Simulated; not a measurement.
# AlN: two normal modes frozen in

A grid of calculations on AlN (P6_3mc, No. 186; 8 atoms in the cell), to see where the energy is lowest and how it rises around there.

Program: an electronic-structure code. Level of theory: DFT LDA, scalar-relativistic, plane waves, PAW. These are calculated values, not measurements.

2 further runs of the same task are left out: 1 that didn't finish, 1 set aside as unsound or not needed. Runs told in other sessions of the task aren't counted.

**1. The starting structure**

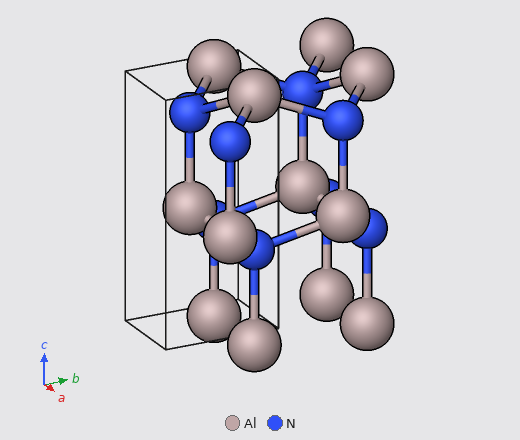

The starting structure, seen slightly off an axis (aluminium light grey, nitrogen blue). 2×2×1 cells are drawn. Atoms on the faces are drawn again on the opposite ones.

As a file:

```
Al N
1.0
     3.08862    0.00000    0.00000
    -1.54431    2.67482    0.00000
     0.00000    0.00000    4.94358
Al N
2 2
Direct
  0.33333 0.66667 0.00152
  0.66667 0.33333 0.50152
  0.33333 0.66667 0.38348
  0.66667 0.33333 0.88348
```

It is the result of an earlier relaxation at this level (volume 10.21 Å³/atom; gap on the mesh: 4.42 eV).

**2. The zero of the map: the relaxed cell repeated 2 times**

Contents of input.yaml:

```yaml
crystal:
  lattice:
    - [-3.0886152975, 0.0, 0.0]
    - [0.0, 5.3496386204, 0.0]
    - [1.5443076488, -2.6748193102, -4.9435842666]
  atoms:
    - { symbol: Al, position: [0.9992394914, 0.3325728247, 0.9984789828] }
    - { symbol: Al, position: [0.4992394914, 0.8325728247, 0.9984789828] }
    - { symbol: Al, position: [0.2492394914, 0.9159061581, 0.4984789828] }
    - { symbol: Al, position: [0.7492394914, 0.4159061581, 0.4984789828] }
    - { symbol: "N", position: [0.8082605086, 0.1415938419, 0.6165210172] }
    - { symbol: "N", position: [0.3082605086, 0.6415938419, 0.6165210172] }
    - { symbol: "N", position: [0.0582605086, 0.7249271753, 0.1165210172] }
    - { symbol: "N", position: [0.5582605086, 0.2249271753, 0.1165210172] }
basis:
  ecutwfc: 520.0
kpoints:
  mp_grid: { grid: [8, 8, 8] }
hamiltonian:
  xc: lda
  pseudopotentials: { kind: paw, paw: { folder: soft_1 } }
scf:
  occupations: { method: gaussian, width: 0.05 }
output:
  forces: true
  stress: true
  eigenvalues: true
  write_density: true
  write_potential: true
  elf: true
  volumetric_format: npy
```

Launch:

```sh
> dft run input.yaml --threads 2 --pin off --max-ram 4096MiB --backend cpu --events-out ev --progress --plain --runs-dir out
```

Standard output (excerpt; [...] marks lines left out):

```text
[...]
SCF converged after 7 iterations
Free energy (F): -3559.439923 eV
[...]
E sigma→0 (E₀):  -3559.439923 eV
Fermi energy:    9.302056 eV
[...]
--- Forces (eV/Å), atoms counted from 1 ---
  atom   1  Al     0.00000000    -0.00004688    -0.00032481
  atom   2  Al     0.00000000    -0.00004688    -0.00032481
  atom   3  Al     0.00000000     0.00004688    -0.00032481
  atom   4  Al     0.00000000     0.00004688    -0.00032481
  atom   5  N     -0.00000000    -0.00006763     0.00030286
  atom   6  N     -0.00000000    -0.00006763     0.00030286
  atom   7  N     -0.00000000     0.00006763     0.00030286
  atom   8  N     -0.00000000     0.00006763     0.00030286
[...]
--- Stress (GPa, compression-positive) ---
        0.002023       0.000000       0.000000
        0.000000       0.000550      -0.000000
        0.000000      -0.000000      -0.011142
  P = ⅓ Tr σ = -0.0029 GPa (-0.029 kbar)
--- Band table (eV; the first three rows and the last of 95) ---
  k-point 0: bands = ["-8.0648", "-5.7808", "-5.5764", "-5.5764", "0.9582", "1.3600", "1.3600", "5.5915", "5.5915", "5.7010", "5.7010", "6.2085", "6.2085", "6.8665", "6.8665", "7.0938", "11.5103", "12.3675", "12.3675", "13.8314", "16.3083", "16.3083", "17.7524", "18.2019"]
[...]
```

Wall time 27 s (2 threads of Arm Neoverse N1, shared host); peak memory 0.45 GiB.

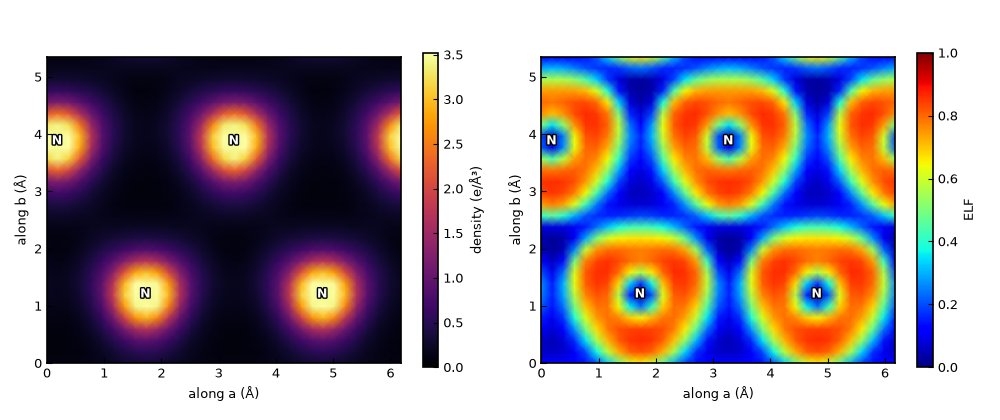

Density (left) and ELF (right) in a lattice plane of the grid's cell (edges 3.09 and 5.35 Å, at 0.117 of the third edge), which holds N. Only atoms in the plane are labelled. Both are smooth fields of the valence electrons: close to the nuclei they are not physical.

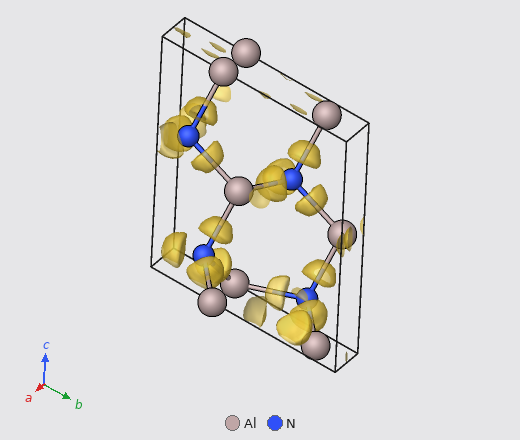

Surface of ELF = 0.83, drawn in one cell.

The highest ELF values outside the cores: 0.89 on the N–Al line, 0.8 Å from N.

**3. Zone-centre phonons by finite displacements**

Edit input.yaml of step 2 so:

```diff
@@ -24,8 +24,8 @@
 output:
-  forces: true
-  stress: true
   eigenvalues: true
-  write_density: true
-  write_potential: true
-  elf: true
-  volumetric_format: npy
+phonons:
+  method: fd
+  supercell: [1, 1, 1]
+  amplitude: 0.02
+  eigenvectors: true
+  dielectric: false
```

Launch:

```sh
> dft run input.yaml --threads 2 --pin off --max-ram 4096MiB --backend cpu --events-out ev --progress --plain --runs-dir out
```

Standard output (excerpt; [...] marks lines left out):

```text
Warning: <dir> the record states the generating functional pbe (its physics header spells it `PBE`), which answers neither for hamiltonian.xc's functional nor for the lda family's — results may be inconsistent (PPs are generated against a specific XC)
[...]
Warning: RAYON_NUM_THREADS=2 ignored (pool sized by the plan → 2); use --threads N
[...]
Pseudopotentials: kind: paw
Pseudopotential: Al, paw, valence charge 3, recommended cutoff 420 eV (normal), <dir>
Pseudopotential: N, paw, valence charge 5, recommended cutoff 420 eV (normal), <dir>
Functional definition: SPW92
[...]
Crystal: 8 atoms, lattice volume = 81.683 Å³
Basis set: ecut = 520 eV, 2223 PW (Γ)
Bands: 24, of which v1, the nominal top of the filled ones, is band 16 counted from 1 (15 counted from 0)
Symmetry: 8 space group operations
k-points: 95 of 512 (time reversal used)
[...]
SCF iter   1: F=—  HF=-3565.573938 eV  |F-HF|=—  |Δ(HF+E_count)|=         —  Δρ=1.38e-1  dr2=1.87e1  ethr=3.10e-3  ⟨swp⟩=6.7  Hψ=12243  notcnv=0  defer=5
[...]
Symmetry: 2 space group operations
[...]
  atom   5  N     -0.00000000    -0.00005873     0.00033609
  atom   6  N     -0.00000000    -0.00005873     0.00033609
  atom   7  N     -0.00000000     0.00005873     0.00033609
  atom   8  N     -0.00000000     0.00005873     0.00033609
[...]
--- Band table (eV; the first three rows and the last of 95) ---
[... band rows left out ...]
[...]
--- Phonons: 8 displaced members + reference (amplitude 0.02 Å, Σ member SCF iterations 52) ---
  symmetry images taken by strict's conditions (phonons.symmetry_images: auto; settled by no image being taken that strict refuses)
  ASR residual: 6.621e-4 → 0.000e0 eV/Å²; symmetrization residual: 9.575e-3 eV/Å²
  largest component of a force at the reference: 3.4e-4 eV/Å
  ASR residual per site (eV/Å²): 5.27e-4 5.27e-4 5.27e-4 5.27e-4 6.62e-4 6.62e-4 6.62e-4 6.62e-4
  Γ frequencies (cm⁻¹): 0.00 0.00 0.00 239.37 239.54 268.56 268.56 297.09 297.09 553.63 576.09 576.09 621.06 667.65 667.77 675.38 675.38 678.30 678.30 678.88 679.07 730.14 734.07 734.07
  density of states and harmonic sums: on the 21×13×13 q-mesh, interpolated from the force constants of a 1×1×1 supercell (no non-analytic term)
  largest difference from the sums on the solved wave vectors: F 2.10e-1 eV, S 4.69e-4 and C_V 2.58e-4 eV/K
[...]
```

Wall time 4.4 min (2 threads of Arm Neoverse N1, shared host); peak memory 0.83 GiB.

Wavenumbers in cm⁻¹, from the file of eigenvectors (i: imaginary; no LO–TO term): 1: 0, 2: 0, 3: 0, 4: 239, 5: 240, 6: 269, 7: 269, 8: 297, 9: 297, 10: 554, 11: 576, 12: 576, 13: 621, 14: 668, 15: 668, 16: 675, 17: 675, 18: 678, 19: 678, 20: 679, 21: 679, 22: 730, 23: 734, 24: 734. The cell doubles the primitive one, so its zone centre also holds the primitive cell's point q = (0, 1/2, 1/2). Three modes near zero are the rigid translations.

**4. Plan of the scan**

The energy is mapped over two normal modes frozen in (zone-centre modes of the cell shown, which folds in the wave vector (0, 1/2, 1/2) of the primitive cell).

First coordinate, amplitude of mode 4 (239 cm⁻¹), largest displacement: 7 values from −0.086 Å. Second coordinate, amplitude of mode 15 (668 cm⁻¹), largest displacement: 7 values from −0.068 Å.

Nothing else is relaxed (the cell and all other modes fixed). Energies count from the relaxed high-symmetry cell. Points are written as (first, second).

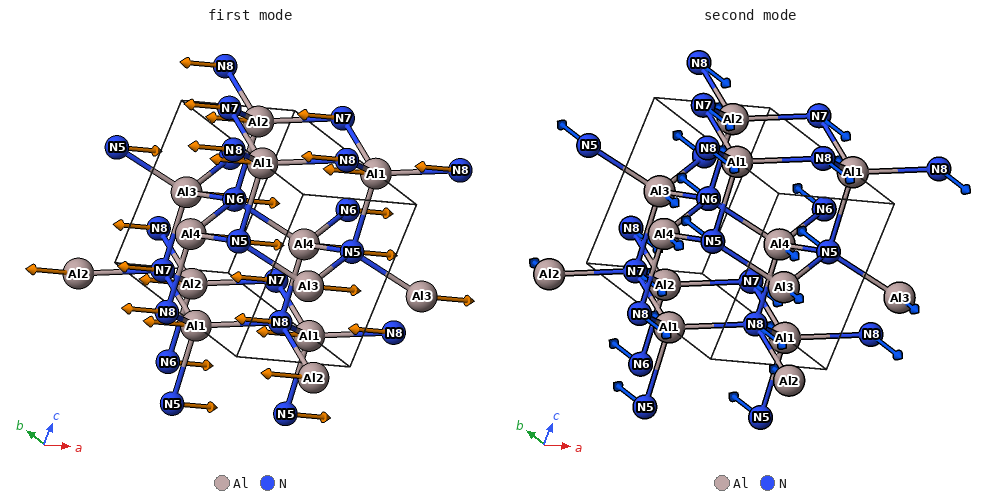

The reference structure; its two panels give the patterns of the first and the second mode as arrows.

Displacement patterns for an amplitude of 1 (Å):

| atom | x1 | y1 | z1 | x2 | y2 | z2 |
| --- | --- | --- | --- | --- | --- | --- |
| Al1 | 1.000 | 0.000 | 0.000 | 0.000 | 0.463 | 0.000 |
| Al2 | 1.000 | 0.000 | 0.000 | 0.000 | 0.463 | 0.000 |
| Al3 | -1.000 | 0.000 | 0.000 | 0.000 | -0.463 | 0.000 |
| Al4 | -1.000 | 0.000 | 0.000 | 0.000 | -0.463 | 0.000 |
| N5 | -0.893 | 0.000 | 0.000 | 0.000 | 1.000 | -0.001 |
| N6 | -0.893 | 0.000 | 0.000 | 0.000 | 1.000 | -0.001 |
| N7 | 0.893 | 0.000 | 0.000 | 0.000 | -1.000 | -0.001 |
| N8 | 0.893 | 0.000 | 0.000 | 0.000 | -1.000 | -0.001 |

Of the runs on the grid, 7 are shown in the steps below; the others differ only in the two coordinates.

**5. Point (−0.057 Å, −0.068 Å)**

Contents of input.yaml:

```yaml
crystal:
  lattice:
    - [-3.0886152975, 0.0, 0.0]
    - [0.0, 5.3496386204, 0.0]
    - [1.5443076488, -2.6748193102, -4.9435842666]
  atoms:
    - { symbol: Al, position: [1.0177946745, 0.3266874688, 0.9984853431] }
    - { symbol: Al, position: [0.5177946745, 0.8266874688, 0.9984853431] }
    - { symbol: Al, position: [0.2306906687, 0.9217978744, 0.4984853431] }
    - { symbol: Al, position: [0.7306906687, 0.4217978744, 0.4984853431] }
    - { symbol: "N", position: [0.7916959954, 0.128876582, 0.6165087653] }
    - { symbol: "N", position: [0.2916959954, 0.628876582, 0.6165087653] }
    - { symbol: "N", position: [0.0748127699, 0.7376321833, 0.1165087653] }
    - { symbol: "N", position: [0.5748127699, 0.2376321833, 0.1165087653] }
basis:
  ecutwfc: 520.0
kpoints:
  mp_grid: { grid: [8, 8, 8] }
hamiltonian:
  xc: lda
  pseudopotentials: { kind: paw, paw: { folder: soft_1 } }
scf:
  occupations: { method: gaussian, width: 0.05 }
output:
  forces: true
  stress: true
  eigenvalues: true
```

Launch:

```sh
> dft run input.yaml --threads 2 --pin off --max-ram 4096MiB --backend cpu --events-out ev --progress --plain --runs-dir out
```

Standard output (excerpt; [...] marks lines left out):

```text
Warning: <dir> the record states the generating functional pbe (its physics header spells it `PBE`), which answers neither for hamiltonian.xc's functional nor for the lda family's — results may be inconsistent (PPs are generated against a specific XC)
[...]
Warning: RAYON_NUM_THREADS=2 ignored (pool sized by the plan → 2); use --threads N
[...]
[... 4 set-up lines as earlier in the session ...]
[...]
Crystal: 8 atoms, lattice volume = 81.683 Å³
Basis set: ecut = 520 eV, 2223 PW (Γ)
Bands: 24, of which v1, the nominal top of the filled ones, is band 16 counted from 1 (15 counted from 0)
Symmetry: 4 space group operations
Space group: P21 (ITA 4), of the structure as read, at distance tolerance 4.3e-5 Å
k-points: 150 of 512 (time reversal used)
[...]
SCF iter   1: F=—  HF=-3565.357375 eV  |F-HF|=—  |Δ(HF+E_count)|=         —  Δρ=1.39e-1  dr2=1.90e1  ethr=3.10e-3  ⟨swp⟩=6.7  Hψ=19428  notcnv=0  defer=9
[...]
SCF iter   7: F=-3559.117154 eV  HF=-3559.117154 eV  |F-HF|=6.57e-10  |Δ(HF+E_count)|=   1.43e-8  Δρ=1.85e-6  dr2=1.49e-9  ethr=1.87e-10  ⟨swp⟩=2.0  Hψ=11275  notcnv=0
[...]
SCF converged after 7 iterations
Free energy (F): -3559.117154 eV
[...]
E sigma→0 (E₀):  -3559.117154 eV
Fermi energy:    9.295142 eV
[...]
--- Forces (eV/Å), atoms counted from 1 ---
  atom   1  Al     0.36648343     1.16823775     0.16599874
  atom   2  Al     0.36648343     1.16823775     0.16599874
  atom   3  Al    -0.36648343    -1.16823775     0.16599874
  atom   4  Al    -0.36648343    -1.16823775     0.16599874
  atom   5  N     -0.14455512     1.31304625    -0.16600478
  atom   6  N     -0.14455512     1.31304625    -0.16600478
  atom   7  N      0.14455512    -1.31304625    -0.16600478
  atom   8  N      0.14455512    -1.31304625    -0.16600478
[...]
--- Stress (GPa, compression-positive) ---
        9.022719       0.084247       0.000000
        0.084247      -5.778662       0.000000
        0.000000       0.000000       0.568232
  P = ⅓ Tr σ = 1.2708 GPa (12.708 kbar)
--- Band table (eV; the first three rows and the last of 150) ---
[... band rows left out ...]
[...]
```

Run time: 31 s. Hardware: 2 threads of Arm Neoverse N1, shared host; peak memory 0.54 GiB.

On the map this point reads 323 meV.

**6. The run at (−0.057 Å, 0.068 Å)**

Contents of input.yaml:

```yaml
crystal:
  lattice:
    - [-3.0886152975, 0.0, 0.0]
    - [0.0, 5.3496386204, 0.0]
    - [1.5443076488, -2.6748193102, -4.9435842666]
  atoms:
    - { symbol: Al, position: [1.0177883141, 0.3384581806, 0.9984726225] }
    - { symbol: Al, position: [0.5177883141, 0.8384581806, 0.9984726225] }
    - { symbol: Al, position: [0.2306843083, 0.9100144418, 0.4984726225] }
    - { symbol: Al, position: [0.7306843083, 0.4100144418, 0.4984726225] }
    - { symbol: "N", position: [0.7917082473, 0.1543111018, 0.6165332691] }
    - { symbol: "N", position: [0.2917082473, 0.6543111018, 0.6165332691] }
    - { symbol: "N", position: [0.0748250218, 0.7122221673, 0.1165332691] }
    - { symbol: "N", position: [0.5748250218, 0.2122221673, 0.1165332691] }
basis:
  ecutwfc: 520.0
kpoints:
  mp_grid: { grid: [8, 8, 8] }
hamiltonian:
  xc: lda
  pseudopotentials: { kind: paw, paw: { folder: soft_1 } }
scf:
  occupations: { method: gaussian, width: 0.05 }
output:
  forces: true
  stress: true
  eigenvalues: true
```

Launch:

```sh
> dft run input.yaml --threads 2 --pin off --max-ram 4096MiB --backend cpu --events-out ev --progress --plain --runs-dir out
```

Standard output (excerpt; [...] marks lines left out):

```text
[...]
SCF converged after 7 iterations
Free energy (F): -3559.050877 eV
[...]
E sigma→0 (E₀):  -3559.050877 eV
Fermi energy:    9.294813 eV
[...]
--- Forces (eV/Å), atoms counted from 1 ---
  atom   1  Al     0.28942754    -1.67472853     0.20355906
  atom   2  Al     0.28942754    -1.67472853     0.20355906
  atom   3  Al    -0.28942754     1.67472853     0.20355906
  atom   4  Al    -0.28942754     1.67472853     0.20355906
  atom   5  N     -0.15738648    -1.86945184    -0.20356142
  atom   6  N     -0.15738648    -1.86945184    -0.20356142
  atom   7  N      0.15738648     1.86945184    -0.20356142
  atom   8  N      0.15738648     1.86945184    -0.20356142
[...]
--- Stress (GPa, compression-positive) ---
       -7.295843      -0.413524      -0.000000
       -0.413525      11.288827      -0.000000
       -0.000000      -0.000000       0.680440
  P = ⅓ Tr σ = 1.5578 GPa (15.578 kbar)
--- Band table (eV; the first three rows and the last of 150) ---
  k-point 0: bands = ["-8.0691", "-5.7845", "-5.5688", "-5.5688", "0.9556", "1.2319", "1.2319", "5.6687", "5.6687", "5.9140", "5.9140", "5.9538", "6.4611", "6.7059", "6.9967", "7.1230", "11.4667", "12.1390", "12.1390", "13.8046", "16.3158", "16.3158", "17.5950"]
[...]
```

Run time: 31 s. Hardware: 2 threads of Arm Neoverse N1, shared host; peak memory 0.54 GiB.

That is 389 meV from the zero.

**7. The run at (−0.057 Å, −0.023 Å)**

Contents of input.yaml:

```yaml
crystal:
  lattice:
    - [-3.0886152975, 0.0, 0.0]
    - [0.0, 5.3496386204, 0.0]
    - [1.5443076488, -2.6748193102, -4.9435842666]
  atoms:
    - { symbol: Al, position: [1.0177925559, 0.3306081544, 0.998481106] }
    - { symbol: Al, position: [0.5177925559, 0.8306081544, 0.998481106] }
    - { symbol: Al, position: [0.2306885501, 0.9178729516, 0.498481106] }
    - { symbol: Al, position: [0.7306885501, 0.4178729516, 0.498481106] }
    - { symbol: "N", position: [0.7917000764, 0.1373485213, 0.6165169272] }
    - { symbol: "N", position: [0.2917000764, 0.6373485213, 0.6165169272] }
    - { symbol: "N", position: [0.0748168508, 0.7291684059, 0.1165169272] }
    - { symbol: "N", position: [0.5748168508, 0.2291684059, 0.1165169272] }
basis:
  ecutwfc: 520.0
kpoints:
  mp_grid: { grid: [8, 8, 8] }
hamiltonian:
  xc: lda
  pseudopotentials: { kind: paw, paw: { folder: soft_1 } }
scf:
  occupations: { method: gaussian, width: 0.05 }
output:
  forces: true
  stress: true
  eigenvalues: true
```

Launch:

```sh
> dft run input.yaml --threads 2 --pin off --max-ram 4096MiB --backend cpu --events-out ev --progress --plain --runs-dir out
```

Standard output (excerpt; [...] marks lines left out):

```text
[...]
SCF converged after 7 iterations
Free energy (F): -3559.353699 eV
[...]
E sigma→0 (E₀):  -3559.353699 eV
Fermi energy:    9.304316 eV
[...]
--- Forces (eV/Å), atoms counted from 1 ---
  atom   1  Al     0.33881932     0.45212302     0.04094194
  atom   2  Al     0.33881932     0.45212302     0.04094194
  atom   3  Al    -0.33881932    -0.45212302     0.04094194
  atom   4  Al    -0.33881932    -0.45212302     0.04094194
  atom   5  N     -0.14959150     0.49763591    -0.04095958
  atom   6  N     -0.14959150     0.49763591    -0.04095958
  atom   7  N      0.14959150    -0.49763591    -0.04095958
  atom   8  N      0.14959150    -0.49763591    -0.04095958
[...]
--- Stress (GPa, compression-positive) ---
        2.542783      -0.099859       0.000000
       -0.099860      -2.411150      -0.000000
        0.000000      -0.000000       0.069215
  P = ⅓ Tr σ = 0.0669 GPa (0.669 kbar)
--- Band table (eV; the first three rows and the last of 150) ---
  k-point 0: bands = ["-8.0626", "-5.7767", "-5.5789", "-5.5789", "0.9621", "1.4146", "1.4146", "5.4709", "5.4709", "5.7298", "5.7298", "6.1177", "6.3078", "6.7677", "6.9605", "7.1180", "11.4906", "12.4316", "12.4316", "13.8265", "16.2588", "16.2588", "17.6847"]
[...]
```

Run time: 31 s. Hardware: 2 threads of Arm Neoverse N1, shared host; peak memory 0.54 GiB.

That is 86 meV from the zero.

**8. The run at (−0.057 Å, 0.023 Å)**

Contents of input.yaml:

```yaml
crystal:
  lattice:
    - [-3.0886152975, 0.0, 0.0]
    - [0.0, 5.3496386204, 0.0]
    - [1.5443076488, -2.6748193102, -4.9435842666]
  atoms:
    - { symbol: Al, position: [1.0177904327, 0.334537495, 0.9984768596] }
    - { symbol: Al, position: [0.5177904327, 0.834537495, 0.9984768596] }
    - { symbol: Al, position: [0.2306864269, 0.9139393646, 0.4984768596] }
    - { symbol: Al, position: [0.7306864269, 0.4139393646, 0.4984768596] }
    - { symbol: "N", position: [0.7917041664, 0.1458391625, 0.6165251072] }
    - { symbol: "N", position: [0.2917041664, 0.6458391625, 0.6165251072] }
    - { symbol: "N", position: [0.0748209408, 0.7206859447, 0.1165251072] }
    - { symbol: "N", position: [0.5748209408, 0.2206859447, 0.1165251072] }
basis:
  ecutwfc: 520.0
kpoints:
  mp_grid: { grid: [8, 8, 8] }
hamiltonian:
  xc: lda
  pseudopotentials: { kind: paw, paw: { folder: soft_1 } }
scf:
  occupations: { method: gaussian, width: 0.05 }
output:
  forces: true
  stress: true
  eigenvalues: true
```

Launch:

```sh
> dft run input.yaml --threads 2 --pin off --max-ram 4096MiB --backend cpu --events-out ev --progress --plain --runs-dir out
```

Standard output (excerpt; [...] marks lines left out):

```text
[...]
SCF converged after 7 iterations
Free energy (F): -3559.353475 eV
[...]
E sigma→0 (E₀):  -3559.353475 eV
Fermi energy:    9.304678 eV
[...]
--- Forces (eV/Å), atoms counted from 1 ---
  atom   1  Al     0.31323366    -0.48003763     0.04184233
  atom   2  Al     0.31323366    -0.48003763     0.04184233
  atom   3  Al    -0.31323366     0.48003763     0.04184233
  atom   4  Al    -0.31323366     0.48003763     0.04184233
  atom   5  N     -0.15367884    -0.54734465    -0.04185432
  atom   6  N     -0.15367884    -0.54734465    -0.04185432
  atom   7  N      0.15367884     0.54734465    -0.04185432
  atom   8  N      0.15367884     0.54734465    -0.04185432
[...]
--- Stress (GPa, compression-positive) ---
       -2.903467      -0.268419      -0.000000
       -0.268420       3.063468      -0.000000
       -0.000000      -0.000000       0.053892
  P = ⅓ Tr σ = 0.0713 GPa (0.713 kbar)
--- Band table (eV; the first three rows and the last of 150) ---
  k-point 0: bands = ["-8.0625", "-5.7768", "-5.5674", "-5.5674", "0.9623", "1.3155", "1.3155", "5.5784", "5.5784", "5.8316", "5.8316", "6.1245", "6.2989", "6.7667", "6.9631", "7.1186", "11.4907", "12.2740", "12.2740", "13.8245", "16.3079", "16.3079", "17.6934"]
[...]
```

It took 30 s on 2 threads of Arm Neoverse N1, shared host; peak memory 0.54 GiB.

That is 86 meV from the zero.

(Part 1 of 2 ends here.)
